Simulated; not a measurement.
# C₃H₇Al: one molecule under many settings, part 2 of 2

Gaussian basis; the settings change from run to run. Earlier steps stand in the parts before.

## (8) B2PLYP/6-31G

Options: atoms shaken by 0.03 Å, high accuracy.

Input file in.yaml:

```yaml
crystal:
  periodic: [false, false, false]
  atoms:
    - {symbol: C, position_ang: [-1.119651, 1.763038, -0.686922]}
    - {symbol: Al, position_ang: [-0.130953, 0.211960, -0.030535]}
    - {symbol: C, position_ang: [0.610760, -0.959535, 1.200945]}
    - {symbol: C, position_ang: [0.970421, -1.252406, -0.341165]}
    - {symbol: H, position_ang: [-0.772216, 2.119381, -1.599620]}
    - {symbol: H, position_ang: [-1.211996, 2.585059, 0.040335]}
    - {symbol: H, position_ang: [-2.181605, 1.414714, -0.883960]}
    - {symbol: H, position_ang: [-0.035692, -1.728155, 1.678259]}
    - {symbol: H, position_ang: [1.396560, -0.704540, 1.859028]}
    - {symbol: H, position_ang: [0.585589, -2.209711, -0.714365]}
    - {symbol: H, position_ang: [2.092859, -1.225423, -0.494813]}
basis:
  gaussian: {orbitals: 6-31G}
hamiltonian: {xc: {name: B2PLYP}}
accuracy: high
output: {forces: true}
```

Command:

```console
$ dft run in.yaml --threads 2 --pin off --events-out ev --progress --plain --max-ram 4352MiB
```

The log of the run:

```text
Functional definition: B2PLYP
  name "B2PLYP"
  cite "Grimme, J. Chem. Phys. 124, 034108 (2006) doi:10.1063/1.2148954"
  cite "Becke, Phys. Rev. A 38, 3098 (1988) doi:10.1103/PhysRevA.38.3098"
  cite "Lee, Yang & Parr, Phys. Rev. B 37, 785 (1988) doi:10.1103/PhysRevB.37.785"
  parameter a = 0.53
  parameter c = 0.27
  exchange = (1 - a)*b88_x + a*exact_x
  correlation = (1 - c)*lyp_c + c*(mp2_os + mp2_ss)
1438 factors; integrals over basis functions are off by at most 3.7e-9 eV
mean field evaluation 1: about -9800.6623 eV, gradient 4.9e1 eV
mean field evaluation 2: about -9800.6516 eV, gradient 4.9e1 eV
mean field evaluation 4: about -9806.8020 eV, gradient 3.5e0 eV
mean field evaluation 8: about -9806.8371 eV, gradient 8.4e-2 eV
mean field evaluation 16: about -9806.8372 eV, gradient 2.8e-6 eV
mean field -9806.83718838 eV, -360.3946193601 hartree, gradient 2.5e-8 eV, S^2 0.000000; 0 other end points of the search recorded, 0 dependent functions left out
8 core orbitals not correlated: weight in the atoms' cores, before any rotation towards them, 1.000 or more for the frozen orbitals, at most 0.000 for the correlated occupied ones
reference -9806.83721567 eV, -360.3946203629 hartree; 11, 11 occupied and 35, 35 virtual orbitals, 1438 factors
second order -10.60934759 eV of doubles, -0.00000000 eV of singles
the calculation of the forces begins
Total energy: -9809.70173952 eV, -360.4998896727 hartree
Atom 0 at    -1.119651     1.763038    -0.686922 Å, force    -2.189830    -0.833632     1.698239 eV/Å
Atom 1 at    -0.130953     0.211960    -0.030535 Å, force    -1.037936     2.331419    -0.914276 eV/Å
Atom 2 at     0.610760    -0.959535     1.200945 Å, force    -1.316156    -1.726454     0.683431 eV/Å
Atom 3 at     0.970421    -1.252406    -0.341165 Å, force     2.296294    -1.483245     0.010332 eV/Å
Atom 4 at    -0.772216     2.119381    -1.599620 Å, force     0.909984     0.806416    -1.823793 eV/Å
Atom 5 at    -1.211996     2.585059     0.040335 Å, force     0.165800    -0.174456    -0.144079 eV/Å
Atom 6 at    -2.181605     1.414714    -0.883960 Å, force     0.830509     0.294367     0.206694 eV/Å
Atom 7 at    -0.035692    -1.728155     1.678259 Å, force     0.429476     0.328167    -0.242216 eV/Å
Atom 8 at     1.396560    -0.704540     1.859028 Å, force     1.104153     0.231442     0.637493 eV/Å
Atom 9 at     0.585589    -2.209711    -0.714365 Å, force     0.086434     0.113421     0.072634 eV/Å
Atom 10 at     2.092859    -1.225423    -0.494813 Å, force    -1.278729     0.112554    -0.184458 eV/Å
Dipole moment:    -0.206057     0.206691    -0.049443 e Å
```

It took 10 s on 2 threads of Arm Neoverse V1, shared host.

Largest force 2.894 eV/Å, dipole 1.42 D.

## (9) rPW86-PBE/cc-pVDZ

Set apart from the defaults: coordinates scaled by 0.96, D3(BJ) dispersion.

Input file in.yaml:

```yaml
crystal:
  periodic: [false, false, false]
  atoms:
    - {symbol: C, position_ang: [-1.130745, 1.684684, -0.668038]}
    - {symbol: Al, position_ang: [-0.127450, 0.224460, -0.085005]}
    - {symbol: C, position_ang: [0.546509, -0.938009, 1.155936]}
    - {symbol: C, position_ang: [0.945868, -1.242571, -0.287570]}
    - {symbol: H, position_ang: [-0.759250, 2.080621, -1.564806]}
    - {symbol: H, position_ang: [-1.160720, 2.446795, 0.051465]}
    - {symbol: H, position_ang: [-2.121453, 1.380508, -0.843924]}
    - {symbol: H, position_ang: [-0.034370, -1.679610, 1.609882]}
    - {symbol: H, position_ang: [1.346857, -0.687899, 1.780865]}
    - {symbol: H, position_ang: [0.585785, -2.154279, -0.651830]}
    - {symbol: H, position_ang: [1.971656, -1.169518, -0.477103]}
basis:
  gaussian: {orbitals: cc-pVDZ}
hamiltonian: {xc: {name: rPW86-PBE}, dispersion: d3bj}
output: {forces: true}
```

Launched as before.

The log of the run:

```text
Functional definition: rPW86-PBE
  name "rPW86-PBE"
  cite "Murray, Lee & Langreth, J. Chem. Theory Comput. 5, 2754 (2009) doi:10.1021/ct900365q"
  cite "Perdew, Burke & Ernzerhof, Phys. Rev. Lett. 77, 3865 (1996) doi:10.1103/PhysRevLett.77.3865"
  parent pbe
  exchange = rpw86_x
  correlation = pbe_c
1199 factors; their error is unknown
mean field evaluation 1: about -9811.1542 eV, gradient 9.5e1 eV
mean field evaluation 2: about -9733.6965 eV, gradient 1.6e2 eV
mean field evaluation 4: about -9833.7084 eV, gradient 1.9e1 eV
mean field evaluation 8: about -9834.5629 eV, gradient 1.8e-1 eV
mean field evaluation 16: about -9834.5177 eV, gradient 1.1e-4 eV
mean field -9834.51768896 eV, -361.4118589938 hartree, gradient 1.6e-5 eV, S^2 0.000000; 0 other end points of the search recorded, 0 dependent functions left out
the calculation of the forces begins
reference -9834.51780071 eV, -361.4118631004 hartree; 19, 19 occupied and 76, 76 virtual orbitals, 1199 factors
Total energy: -9834.70232370 eV, -361.4186441955 hartree
Atom 0 at    -1.130745     1.684684    -0.668038 Å, force     0.449879    -0.367598     0.187321 eV/Å
Atom 1 at    -0.127450     0.224460    -0.085005 Å, force    -0.833423     1.274487    -0.499908 eV/Å
Atom 2 at     0.546509    -0.938009     1.155936 Å, force    -0.134583     0.099072     0.421587 eV/Å
Atom 3 at     0.945868    -1.242571    -0.287570 Å, force     0.110665    -0.075806    -0.432459 eV/Å
Atom 4 at    -0.759250     2.080621    -1.564806 Å, force     0.755654     0.838755    -1.912045 eV/Å
Atom 5 at    -1.160720     2.446795     0.051465 Å, force    -0.097264     1.612747     1.519558 eV/Å
Atom 6 at    -2.121453     1.380508    -0.843924 Å, force    -2.073381    -0.641136    -0.365358 eV/Å
Atom 7 at    -0.034370    -1.679610     1.609882 Å, force    -1.282835    -1.549506     1.028096 eV/Å
Atom 8 at     1.346857    -0.687899     1.780865 Å, force     1.678175     0.579496     1.393810 eV/Å
Atom 9 at     0.585785    -2.154279    -0.651830 Å, force    -0.771422    -1.942765    -0.856883 eV/Å
Atom 10 at     1.971656    -1.169518    -0.477103 Å, force     2.198534     0.172254    -0.483719 eV/Å
Dipole moment:    -0.163137     0.242375    -0.096065 e Å
```

Wall time 4.3 s (2 threads of Arm Neoverse V1, shared host).

Largest force 2.259 eV/Å, dipole 1.48 D.

## (10) The runs in one table

```csv
level,charge,multiplicity,geometry,functions,energy (eV),time
PBE0-DH/cc-pVTZ-DK,0,3,relaxed,222,-9824.517,92 s
CCSD(T)/def2-SVP,0,1,shaken,95,-9792.675,4.7 s
wB97/STO-3G,0,1,relaxed,31,-9702.292,16 s
PBE/aug-cc-pVTZ,0,1,relaxed,349,-9813.930,9.5 s
revPBE0/cc-pVTZ,0,1,relaxed,222,-9819.424,6 s
wB97/STO-3G,0,1,relaxed,31,-9712.255,2.3 s
B2PLYP/6-31G,0,1,shaken,54,-9809.702,10 s
rPW86-PBE/cc-pVDZ,0,1,scaled,95,-9834.702,4.3 s
```

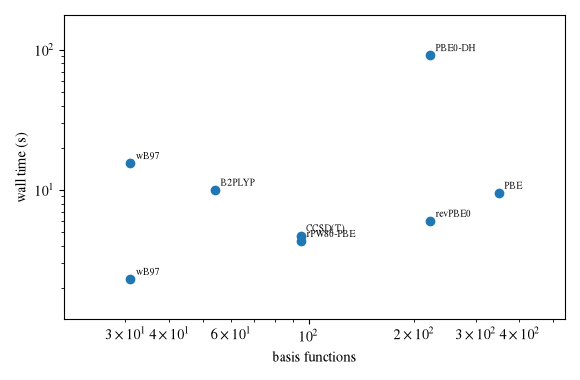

Wall time against the number of basis functions (shared host).

## (11) Results

What follows sums up all 2 parts.

```
                                         quantity                     value
                                             runs                         8
                                         quickest        wB97/STO-3G, 2.3 s
                                          slowest  PBE0-DH/cc-pVTZ-DK, 92 s
spread of total energies, same state and geometry                  117.1 eV
                  dipole, same state and geometry            1.68 to 2.41 D
```

What this shows: Run time spans a factor of 40, from wB97/STO-3G to PBE0-DH/cc-pVTZ-DK. The jobs differ in tasks and options as well as level. Total energies at one charge and spin differ by 117 eV between levels, so only differences within one level mean anything. Some of these runs are scalar-relativistic and others not, which shifts the totals of all-electron atoms past neon by eV; core potentials, where a basis has them, take the core out of the total altogether. At the PBE0-D4/def2-TZVP geometry and in the same state, runs without warnings or point charges leave forces up to 1.79 eV/Å (wB97/STO-3G), against 2.9 eV/Å where the atoms were moved. At that geometry and state the dipole changes by 43 % between the lowest and highest value.
